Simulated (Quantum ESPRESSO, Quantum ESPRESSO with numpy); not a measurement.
## BN: Seebeck coefficient, 300 K against p-type doping, fitted and tested on a withheld row

System: BN, 1 B and 1 N in the cell, space group Fmm2. Cell as run: a = 3.907, b = 2.490, c = 3.488 Å, angles 79.7, 38.8, 61.5°, 2 atoms. From the study “Band extrema and thermoelectric coefficients of BN”.

Method: DFT LDA, scalar-relativistic, plane waves, GBRV ultrasoft pseudopotentials (Quantum ESPRESSO 7.5). Settings shared by all rows: cutoff 45 Ry. Semilocal functionals usually give gaps that are too small, and light masses that are too light along with them.

Mean of the diagonal.

Computed values, one withheld:

| p-type doping (cm⁻³) | Seebeck coefficient, 300 K (μV/K) |
| --- | --- |
| 1.000e17 | 761.3 |
| 1.000e18 | 563.0 |
| 3.000e18 | 468.6 |
| 1.000e19 | 365.9 |
| 3.000e19 | ? |
| 1.000e20 | 180.0 |
| 3.000e20 | 108.3 |
| 1.000e21 | 55.9 |

**Question.** Fit the rows given and predict the Seebeck coefficient, 300 K at p-type doping = 3.000e19 cm⁻³.

**Law.** For a non-degenerate semiconductor the Seebeck coefficient moves by (k/e) ln 10 = 198 μV/K for each decade of carriers, a straight line in log10 n. Only rows with |S| over 200 μV/K (a picked bound, near the onset of degeneracy) and past any maximum of |S| are used. In symbols, S = c0 + c1 log10 n, with Seebeck coefficient, 300 K in μV/K.

**Fit.** Least squares on 4 rows: the means are 18.1193 for log10 n and 539.7 for the value; the sums about the means are Sxx = 2.17065 and Sxy = -429.315. So c1 = Sxy/Sxx = -197.782 and c0 = 539.7 − c1 × 18.1193 = 4123.36.

```csv
p-type doping (cm⁻³),log10 n,computed,fit,computed − fit
1.000e17,17,761.3,761.07,0.23
1.000e18,18,563.0,563.28,-0.28
3.000e18,18.477,468.6,468.94,-0.34
1.000e19,19,365.9,365.50,0.40
```

The slope is -198 μV/K a decade, 100 % of the non-degenerate 198.

**Prediction.** At p-type doping = 3.000e19 cm⁻³, log10 n = 19.477, so the law predicts 271.16 μV/K. The computed value is 274.2 μV/K, 3.04 above the prediction (1.1 % of it). The row lies beyond the fitted rows, so this is an extrapolation. The miss is 9.5 times the rms residual of the fit, 0.32.

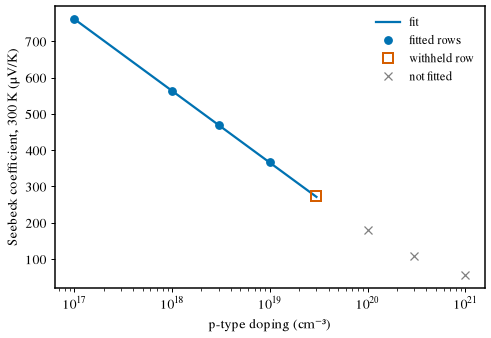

The rows, the fitted law and the withheld row.

Wall times in the study that this comes from, which may hold more runs than are used here (Quantum ESPRESSO's pw.x, LDA, BN, 2 atoms, cutoff 45 Ry), all on 4 MPI ranks of AMD EPYC 7R13 (Zen 3), shared host:

| run | k-mesh | dense mesh | runs | wall time |
| --- | --- | --- | --- | --- |
| SCF | 8×8×8 | – | 1 | 3.5 s |
| cell relaxation | 10×10×10 | – | 1 | 46 s |
| SCF | 10×10×10 | – | 1 | 6.6 s |
| states at fixed density | 12×12×12 | 12×12×12 | 1 | 7.4 s |
| bands at fixed density | – | – | 4 | 2.6 to 5.5 s each |

Each time is that of one step. Some steps read the files of earlier runs, which need not all be listed here.

[Launcher and loader lines and one remark on files are left out of these logs.]

[Logs are printed without paths, hosts, clocks, repeated set-up lines and the standing remarks that a program may print on its own settings, such as how far it seeks lower states.]

[Hosts, paths, dates, database ids (printed as entryN), source tags and the programs' standing remarks are cut or masked in the printed files.]
